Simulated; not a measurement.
**Geometry relaxation, with input and output: Si8ClO16 (part 1 of 4)**

The run: geometry relaxation of Si8ClO16 (slab, 25 atoms in the cell). Method and program: DFT LDA, scalar-relativistic, plane waves, PAW, PAW set soft_1, spin-polarised.

The structure derives from an entry of the Crystallography Open Database. The input holds or restrains some coordinates. Forces given for the steps count only the free coordinates. It belongs to a series of runs on one base structure; here: end point A relaxed.

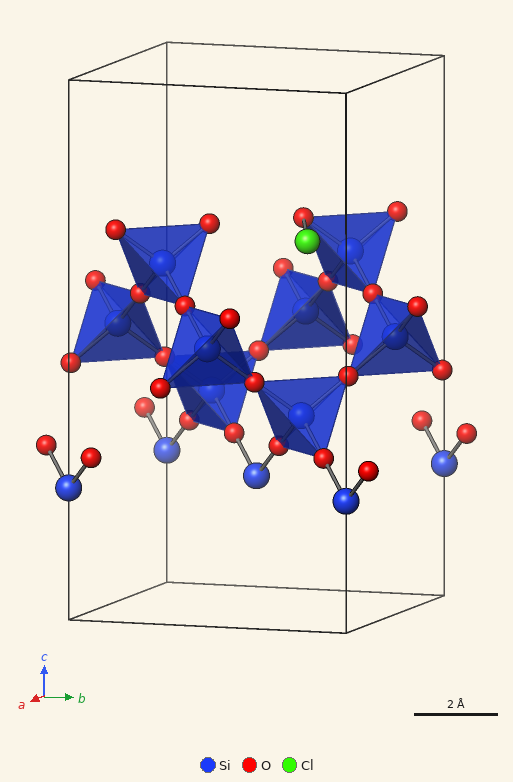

**Figure 1.** The input geometry (polyhedral view of the cell of the calculation, with the vacuum cut short, seen slightly off an axis; polyhedra are completed across the faces of the cell). An atom can appear more than once, as a periodic image.

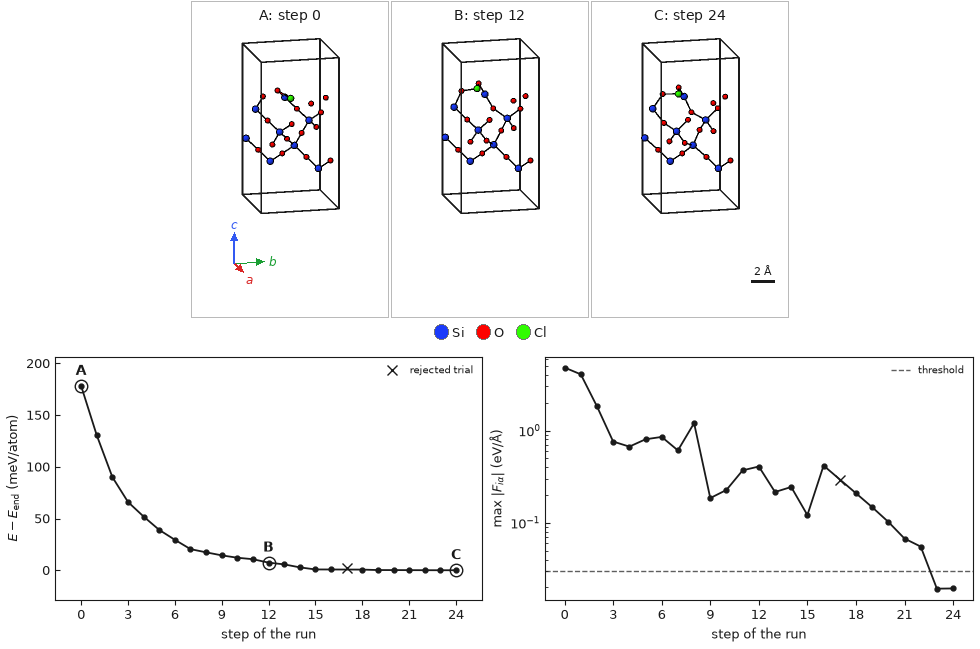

**Figure 2.** Frames of the restrained relaxation (ball-and-stick view of the cell of the calculation, with the vacuum cut short (origin shifted), seen slightly off an axis) above the curves, on which the letters mark them (the first geometry is step 0 here and step 1 in the log).

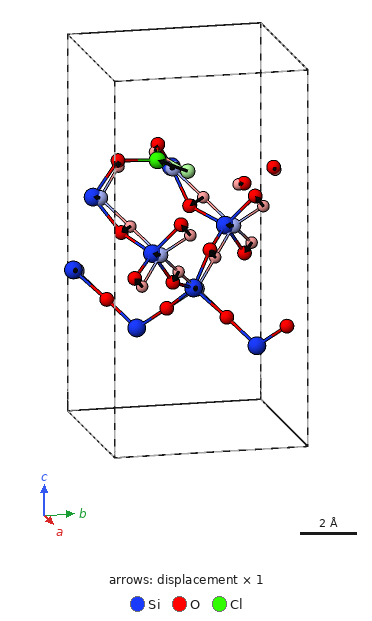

**Figure 3.** Start (faint) and end (solid) with the displacements as black arrows, at true length (ball-and-stick view of the cell of the calculation, with the vacuum cut short (origin shifted), seen slightly off an axis). Cl25 moves most: 1.16 Å. Largest moves by element: Cl 1.16 Å, O 0.60 Å, Si 0.31 Å. The cell doesn't change. Among the contacts that change: O10–Cl25 2.573 → 1.628 Å, O12–Cl25 2.032 → 1.626 Å, O10–Si13 1.551 → 1.726 Å, O11–Si13 1.551 → 1.632 Å. New bonds form: O10–Cl25 (2.57 → 1.63 Å). Among the angles that change: Si13–O11–Si20 180.0° → 144.9°, Si19–O24–Si20 180.0° → 146.9°, Si2–O15–Si13 180.0° → 147.6°. After 24 geometry steps the energy has fallen by 178 meV per atom. The largest force component goes from 4.8 to 0.019 eV/Å. The line search rejected the trial step at point 17 (counted from 0) and went back. (Atoms are counted from 1 in the order of the input.)

The input that produced these results follows, with the program's output.

The input:
```yaml
crystal:
  lattice:
    - [7.166, 0.0, 0.0]
    - [0.0, 7.166, 0.0]
    - [0.0, 0.0, 19.27025]
  atoms:
    - { symbol: Si, position: [0.25, 0.25, 0.1448606] }
    - { symbol: Si, position: [0.5, 0.0, 0.2378277] }
    - { symbol: O, position: [0.125, 0.125, 0.098377] }
    - { symbol: O, position: [0.625, 0.875, 0.1913442] }
    - { symbol: O, position: [0.875, 0.875, 0.098377] }
    - { symbol: O, position: [0.375, 0.125, 0.1913442] }
    - { symbol: Si, position: [0.25, 0.75, 0.3307949] }
    - { symbol: Si, position: [0.5, 0.5, 0.0518935] }
    - { symbol: O, position: [0.125, 0.625, 0.2843113] }
    - { symbol: O, position: [0.625, 0.375, 0.3772784] }
    - { symbol: O, position: [0.875, 0.375, 0.2843113] }
    - { symbol: O, position: [0.375, 0.625, 0.3772784] }
    - { symbol: Si, position: [0.75, 0.25, 0.3307949] }
    - { symbol: Si, position: [0.0, 0.0, 0.0518935] }
    - { symbol: O, position: [0.625, 0.125, 0.2843113] }
    - { symbol: O, position: [0.125, 0.875, 0.3772784] }
    - { symbol: O, position: [0.375, 0.875, 0.2843113] }
    - { symbol: O, position: [0.875, 0.125, 0.3772784] }
    - { symbol: Si, position: [0.75, 0.75, 0.1448606] }
    - { symbol: Si, position: [0.0, 0.5, 0.2378277] }
    - { symbol: O, position: [0.625, 0.625, 0.098377] }
    - { symbol: O, position: [0.125, 0.375, 0.1913442] }
    - { symbol: O, position: [0.375, 0.375, 0.098377] }
    - { symbol: O, position: [0.875, 0.625, 0.1913442] }
    - { symbol: Cl, position: [0.6342477, 0.7313203, 0.3611915], spin: 1.0 }
magnetization:
  spin_polarized: true
basis:
  ecutwfc: 420.0
kpoints:
  mp_grid: { grid: [2, 2, 1] }
hamiltonian:
  xc: lda
  pseudopotentials: { kind: paw, paw: { folder: soft_1 } }
scf:
  occupations: { method: fermi_dirac, width: 0.02 }
  lower_state_search: "off"
relax:
  f_tol: 0.03
  max_steps: 60
  adjacent_minimum: "off"
  constraints: [{ sites: [2, 4, 7, 13, 20, 22] }]
```

Launched with:
```bash
dft run input.yaml --threads 4 --pin off --max-ram 10240MiB --backend cpu --events-out ev --progress --plain --runs-dir out
```

What the program printed:
```
Warning: [file] the record states the generating functional pbe (its physics header spells it `PBE`), which answers neither for hamiltonian.xc's functional nor for the lda family's — results may be inconsistent (PPs are generated against a specific XC)
Warning: [file] the record states the generating functional pbe (its physics header spells it `PBE`), which answers neither for hamiltonian.xc's functional nor for the lda family's — results may be inconsistent (PPs are generated against a specific XC)
Warning: [file] the record states the generating functional pbe (its physics header spells it `PBE`), which answers neither for hamiltonian.xc's functional nor for the lda family's — results may be inconsistent (PPs are generated against a specific XC)
Engine: dft, x86_64-unknown-linux-gnu
Pseudopotentials: kind: paw
Pseudopotential: Si, paw, valence charge 4, recommended cutoff 420 eV (normal), [file]
Pseudopotential: O, paw, valence charge 6, recommended cutoff 420 eV (normal), [file]
Pseudopotential: Cl, paw, valence charge 7, recommended cutoff 420 eV (normal), [file]
Functional definition: SPW92
  exchange = slater_x
  correlation = pw_c
Crystal: 25 atoms, lattice volume = 989.557 Å³
Basis set: ecut = 420 eV, 19221 PW (Γ)
Bands: 93, of which v1, the nominal top of the filled ones, is band 68 counted from 1 (67 counted from 0)
Symmetry: 1 space group operations
Space group: P1 (ITA 1), of the structure as read, at distance tolerance 1.0e-4 Å
Magnetic group: BNS 1.1 (UNI 1), of the structure as read, at distance tolerance 1.0e-4 Å
k-points: 4
Non-local potential: Si, projectors of the file, l = 0: 2, l = 1: 2, l = 2: 1
Non-local potential: O, projectors of the file, l = 0: 2, l = 1: 2, l = 2: 1
Non-local potential: Cl, projectors of the file, l = 0: 2, l = 1: 2, l = 2: 1
PAW form: soft (Blöchl's): semilocal exchange-correlation on the pseudo side does not see the compensation charge
PAW frozen core: Si, regenerated for the run's functional, and the local potential with it (the file was generated under x = pbe(κ = 0.804, μ = 0.2195149727645171), c = pbe(β = 0.06672455060314922))
PAW frozen core: O, regenerated for the run's functional, and the local potential with it (the file was generated under x = pbe(κ = 0.804, μ = 0.2195149727645171), c = pbe(β = 0.06672455060314922))
PAW frozen core: Cl, regenerated for the run's functional, and the local potential with it (the file was generated under x = pbe(κ = 0.804, μ = 0.2195149727645171), c = pbe(β = 0.06672455060314922))
PAW one-centre angular grid: Si, 110 points (default); XC on 64 Gauss nodes
PAW one-centre angular grid: O, 110 points (default); XC on 64 Gauss nodes
PAW one-centre angular grid: Cl, 110 points (default); XC on 64 Gauss nodes
Initial density: superposition of atomic densities (neutral atoms: chi_scale 0, normalization atom)
Starting moments: Σ|m| = 1 μB on 1 of 25 sites
Initial wavefunctions: pseudopotential atomic-orbital guess
Functional: x = slater, c = lda
SCF iter   1: F=—  HF=-14836.207214 eV  |F-HF|=—  |Δ(HF+E_count)|=         —  Δρ=5.31e-2 (↑5.31e-2 ↓5.27e-2)  dr2=1.65e2  dr2_m=2.35e-1  M=0.001 μB ∫|m|=0.143 μB  β_m=0.30  ethr=3.10e-3  ⟨swp⟩=6.6  Hψ=3901  notcnv=0  defer=114
preconditioner: auto → Resta (q_TF=auto, 1.958 Å⁻¹)  ε∞=1.8  [insulator: Δε(μ)=0.142 eV  Ē_g=13.648 eV  σ=0.020 eV  W_gap=0.67  n_scr=112 (ndim 8)  ℏωp=12.0 eV  f_vac=0.558  D(μ)=19.77/eV (n_scr^D=110)  ε∞_Penn≈1.8  vacuum switching on, ρ_ref=1.4e-2 e/Å³]
spin=Collinear: Resta preconditioning applied to the charge; magnetization (m = ρ↑ − ρ↓) channel mixes plain (no charge-response kernel on spin).
SCF iter   2: F=—  HF=-14823.780806 eV  |F-HF|=—  |Δ(HF+E_count)|=    1.24e1  Δρ=4.53e-2 (↑4.53e-2 ↓4.48e-2)  dr2=3.29e2  dr2_m=8.50e-2  M=0.093 μB ∫|m|=0.284 μB  β_m=0.30  ethr=3.10e-3  ⟨swp⟩=5.6  Hψ=2120  notcnv=0  defer=122
preconditioner: auto → LDOS  [metal: Δε(μ)=0.019 eV  Ē_g=11.515 eV  σ=0.020 eV  W_gap=0.23  n_scr=112 (ndim 8)  ℏωp=12.4 eV  f_vac=0.578  D(μ)=15.95/eV (n_scr^D=74)]
spin=Collinear: LDOS preconditioning applied to the charge; magnetization (m = ρ↑ − ρ↓) channel mixes plain (no charge-response kernel on spin).
SCF iter   3: F=—  HF=-14807.220378 eV  |F-HF|=—  |Δ(HF+E_count)|=    1.66e1  Δρ=2.22e-2 (↑2.22e-2 ↓2.09e-2)  dr2=2.66e1  dr2_m=3.85e-2  M=0.104 μB ∫|m|=0.357 μB  β_m=0.30  ethr=3.10e-3  ⟨swp⟩=4.2  Hψ=1464  notcnv=0  defer=136
SCF iter   4: F=—  HF=-14803.033280 eV  |F-HF|=—  |Δ(HF+E_count)|=    4.19e0  Δρ=1.67e-2 (↑1.67e-2 ↓1.66e-2)  dr2=4.78e1  dr2_m=4.12e-2  M=0.032 μB ∫|m|=0.159 μB  β_m=0.30  ethr=3.10e-3  ⟨swp⟩=3.0  Hψ=1458  notcnv=0  defer=154
SCF iter   5: F=—  HF=-14802.947533 eV  |F-HF|=—  |Δ(HF+E_count)|=   8.57e-2  Δρ=1.27e-2 (↑1.19e-2 ↓1.27e-2)  dr2=7.65e0  dr2_m=2.46e-2  M=0.152 μB ∫|m|=0.214 μB  β_m=0.30  ethr=3.10e-3  ⟨swp⟩=4.1  Hψ=1387  notcnv=0  defer=146
SCF iter   6: F=—  HF=-14802.455129 eV  |F-HF|=—  |Δ(HF+E_count)|=   4.92e-1  Δρ=7.97e-3 (↑6.83e-3 ↓7.97e-3)  dr2=3.62e0  dr2_m=2.26e-2  M=0.231 μB ∫|m|=0.289 μB  β_m=0.30  ethr=3.10e-3  ⟨swp⟩=2.0  Hψ=864  notcnv=0  defer=146
SCF iter   7: F=—  HF=-14801.956850 eV  |F-HF|=—  |Δ(HF+E_count)|=   4.98e-1  Δρ=5.92e-3 (↑5.92e-3 ↓5.07e-3)  dr2=2.32e0  dr2_m=2.64e-2  M=0.253 μB ∫|m|=0.423 μB  β_m=0.30  ethr=2.68e-3  ⟨swp⟩=2.6  Hψ=727  notcnv=0  defer=146
SCF iter   8: F=—  HF=-14801.660779 eV  |F-HF|=—  |Δ(HF+E_count)|=   2.96e-1  Δρ=4.14e-3 (↑2.35e-3 ↓4.14e-3)  dr2=1.03e0  dr2_m=5.25e-2  M=0.474 μB ∫|m|=0.610 μB  β_m=1.00  ethr=1.72e-3  ⟨swp⟩=1.9  Hψ=873  notcnv=0  defer=146
SCF iter   9: F=—  HF=-14801.670472 eV  |F-HF|=—  |Δ(HF+E_count)|=   9.69e-3  Δρ=5.46e-3 (↑2.85e-3 ↓5.46e-3)  dr2=8.82e-1  dr2_m=1.27e-1  M=0.898 μB ∫|m|=1.204 μB  β_m=1.00  ethr=7.60e-4  ⟨swp⟩=1.1  Hψ=599  notcnv=0  defer=146
SCF iter  10: F=—  HF=-14801.696920 eV  |F-HF|=—  |Δ(HF+E_count)|=   2.64e-2  Δρ=5.09e-3 (↑4.48e-3 ↓5.09e-3)  dr2=6.86e-1  dr2_m=1.24e-1  M=1.434 μB ∫|m|=1.709 μB  β_m=1.00  ethr=6.53e-4  ⟨swp⟩=1.4  Hψ=601  notcnv=0  defer=146
SCF iter  11: F=—  HF=-14801.819146 eV  |F-HF|=—  |Δ(HF+E_count)|=   1.22e-1  Δρ=4.32e-3 (↑4.11e-3 ↓4.32e-3)  dr2=1.02e0  dr2_m=1.04e-1  M=1.266 μB ∫|m|=2.116 μB  β_m=0.30  ethr=5.08e-4  ⟨swp⟩=1.5  Hψ=862  notcnv=0  defer=146
SCF iter  12: F=—  HF=-14801.790129 eV  |F-HF|=—  |Δ(HF+E_count)|=   2.90e-2  Δρ=4.17e-3 (↑1.63e-3 ↓4.17e-3)  dr2=2.45e-1  dr2_m=5.82e-2  M=1.296 μB ∫|m|=2.139 μB  β_m=0.30  ethr=5.08e-4  ⟨swp⟩=1.9  Hψ=633  notcnv=0  defer=146
SCF iter  13: F=—  HF=-14801.836242 eV  |F-HF|=—  |Δ(HF+E_count)|=   4.61e-2  Δρ=4.04e-3 (↑4.04e-3 ↓4.04e-3)  dr2=6.40e-1  dr2_m=1.11e-1  M=1.119 μB ∫|m|=2.315 μB  β_m=0.30  ethr=1.81e-4  ⟨swp⟩=1.6  Hψ=867  notcnv=0  defer=146
SCF iter  14: F=—  HF=-14801.844466 eV  |F-HF|=—  |Δ(HF+E_count)|=   8.22e-3  Δρ=3.42e-3 (↑1.53e-3 ↓3.42e-3)  dr2=1.76e-1  dr2_m=4.06e-2  M=1.384 μB ∫|m|=2.266 μB  β_m=0.30  ethr=1.81e-4  ⟨swp⟩=2.4  Hψ=627  notcnv=0  defer=146
SCF iter  15: F=—  HF=-14801.863015 eV  |F-HF|=—  |Δ(HF+E_count)|=   1.85e-2  Δρ=3.65e-3 (↑3.65e-3 ↓3.34e-3)  dr2=2.59e-1  dr2_m=9.00e-2  M=1.155 μB ∫|m|=2.471 μB  β_m=0.30  ethr=1.30e-4  ⟨swp⟩=1.6  Hψ=725  notcnv=0  defer=146
Mixer restart at iter 15: flushing history
spin-set hold released at iteration 15 (site moments contracting): the magnetisation degrees of freedom join the quasi-Newton model from the next iteration; the mixer history was flushed
SCF iter  16: F=—  HF=-14801.882922 eV  |F-HF|=—  |Δ(HF+E_count)|=   1.99e-2  Δρ=4.29e-3 (↑4.29e-3 ↓2.69e-3)  dr2=4.18e-1  dr2_m=8.91e-2  M=1.087 μB ∫|m|=2.585 μB  β_m=0.65  ethr=1.30e-4  ⟨swp⟩=1.5  Hψ=742  notcnv=0  defer=146
SCF iter  17: F=—  HF=-14801.905458 eV  |F-HF|=—  |Δ(HF+E_count)|=   2.25e-2  Δρ=4.41e-3 (↑4.41e-3 ↓1.75e-3)  dr2=5.67e-1  dr2_m=6.61e-2  M=1.031 μB ∫|m|=2.718 μB  β_m=0.82  ethr=1.30e-4  ⟨swp⟩=2.0  Hψ=633  notcnv=0  defer=146
SCF iter  18: F=—  HF=-14801.905130 eV  |F-HF|=—  |Δ(HF+E_count)|=   3.28e-4  Δρ=3.32e-3 (↑3.32e-3 ↓8.59e-4)  dr2=2.20e-1  dr2_m=2.66e-2  M=1.035 μB ∫|m|=2.706 μB  β_m=0.67  ethr=1.30e-4  ⟨swp⟩=1.9  Hψ=843  notcnv=0  defer=146
SCF iter  19: F=—  HF=-14801.900670 eV  |F-HF|=—  |Δ(HF+E_count)|=   4.46e-3  Δρ=2.05e-3 (↑2.05e-3 ↓8.30e-4)  dr2=5.83e-2  dr2_m=1.32e-2  M=1.078 μB ∫|m|=2.662 μB  β_m=0.84  ethr=1.30e-4  ⟨swp⟩=1.0  Hψ=727  notcnv=0  defer=146
SCF iter  20: F=—  HF=-14801.904756 eV  |F-HF|=—  |Δ(HF+E_count)|=   4.09e-3  Δρ=2.23e-3 (↑2.23e-3 ↓1.94e-3)  dr2=1.77e-1  dr2_m=1.33e-2  M=0.941 μB ∫|m|=2.716 μB  β_m=0.85  ethr=4.32e-5  ⟨swp⟩=2.0  Hψ=864  notcnv=0  defer=146  recentre
SCF iter  21: F=—  HF=-14801.904574 eV  |F-HF|=—  |Δ(HF+E_count)|=   1.81e-4  Δρ=2.20e-3 (↑2.20e-3 ↓2.05e-3)  dr2=1.84e-1  dr2_m=1.36e-2  M=0.935 μB ∫|m|=2.708 μB  β_m=0.96  ethr=4.32e-5  ⟨swp⟩=1.0  Hψ=660  notcnv=0  defer=146
[...]
  greatest PAW one-centre occupation: 0.914 electrons in one spin orbital (limit 2), on the Cl atom at site 24 (counted from 0), in its partial waves of l = 0
relax step   1: F+E_penalty+E_count = -14801.90586871 eV  Δ(F+E_penalty+E_count) = +0.000e0 eV  max|allowed force component| = 4.810e0 eV/Å  Δτ_max = 0.0000 Å  (38 SCF iters, dr2 threshold 2.25e-5 eV, accepted)
Initial density: handed on by an earlier stage of this run
Starting moments: Σ|m| = 1 μB on 1 of 25 sites; this step starts from the density that it was given
Initial wavefunctions: those handed on with the density
preconditioner: auto → Resta (q_TF=auto, 1.958 Å⁻¹)  ε∞=1.9  [insulator: Δε(μ)=0.122 eV  Ē_g=14.516 eV  σ=0.020 eV  W_gap=0.91  n_scr=112 (ndim 8)  ℏωp=13.7 eV  f_vac=0.612  D(μ)=1.45/eV (n_scr^D=2)  ε∞_Penn≈1.9  vacuum switching on, ρ_ref=1.5e-2 e/Å³]
spin=Collinear: Resta preconditioning applied to the charge; magnetization (m = ρ↑ − ρ↓) channel mixes plain (no charge-response kernel on spin).
preconditioner: auto → LDOS  [metal: Δε(μ)=0.050 eV  Ē_g=14.536 eV  σ=0.020 eV  W_gap=0.47  n_scr=112 (ndim 8)  ℏωp=13.7 eV  f_vac=0.612  D(μ)=16.20/eV (n_scr^D=74)]
spin=Collinear: LDOS preconditioning applied to the charge; magnetization (m = ρ↑ − ρ↓) channel mixes plain (no charge-response kernel on spin).
  greatest PAW one-centre occupation: 0.912 electrons in one spin orbital (limit 2), on the Cl atom at site 24 (counted from 0), in its partial waves of l = 0
relax step   2: F+E_penalty+E_count = -14803.09808737 eV  Δ(F+E_penalty+E_count) = -1.192e0 eV  max|allowed force component| = 4.061e0 eV/Å  Δτ_max = 0.1947 Å  (18 SCF iters, dr2 threshold 1.00e-4 eV, accepted)
preconditioner: auto → Resta (q_TF=auto, 1.958 Å⁻¹)  ε∞=1.9  [insulator: Δε(μ)=0.155 eV  Ē_g=14.636 eV  σ=0.020 eV  W_gap=0.95  n_scr=112 (ndim 8)  ℏωp=13.7 eV  f_vac=0.611  D(μ)=0.87/eV (n_scr^D=2)  ε∞_Penn≈1.9  vacuum switching on, ρ_ref=1.6e-2 e/Å³]
spin=Collinear: Resta preconditioning applied to the charge; magnetization (m = ρ↑ − ρ↓) channel mixes plain (no charge-response kernel on spin).
preconditioner: auto → LDOS  [metal: Δε(μ)=0.017 eV  Ē_g=14.458 eV  σ=0.020 eV  W_gap=0.21  n_scr=112 (ndim 8)  ℏωp=13.6 eV  f_vac=0.611  D(μ)=12.86/eV (n_scr^D=56)]
spin=Collinear: LDOS preconditioning applied to the charge; magnetization (m = ρ↑ − ρ↓) channel mixes plain (no charge-response kernel on spin).
  greatest PAW one-centre occupation: 0.907 electrons in one spin orbital (limit 2), on the Cl atom at site 24 (counted from 0), in its partial waves of l = 0
```

Run time: the LDA relaxation behind this (25 atoms in its input) took 5.2 min of wall time on 4 threads of AMD EPYC 7B13 (Zen 3), with a peak memory of 2.1 GiB. The host was shared, and the program was a development build.
